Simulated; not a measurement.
# ZnPd₂ seen along its three axes

ZnPd₂ (space group Pnma, No. 62), with a = 5.256 Å, b = 4.074 Å and c = 7.630 Å. Cell and atoms were relaxed with LDA.

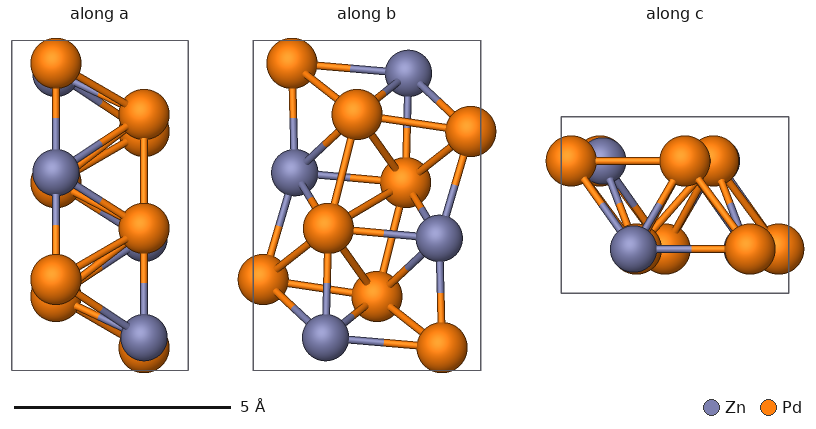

All three outlines are rectangles: b and c (4.07 by 7.63 Å) down a, a and c (5.26 by 7.63 Å) down b and a and b (5.26 by 4.07 Å) down c.

The structure is taken as given: this run doesn't tell whether it is the form that the compound takes at room conditions.

Cost of the run (cell relaxation, LDA, ZnPd2, 12 atoms, k-mesh 7×9×5, cutoff 420 eV): 84 s of wall time on 4 threads of Arm Neoverse V2, shared host.
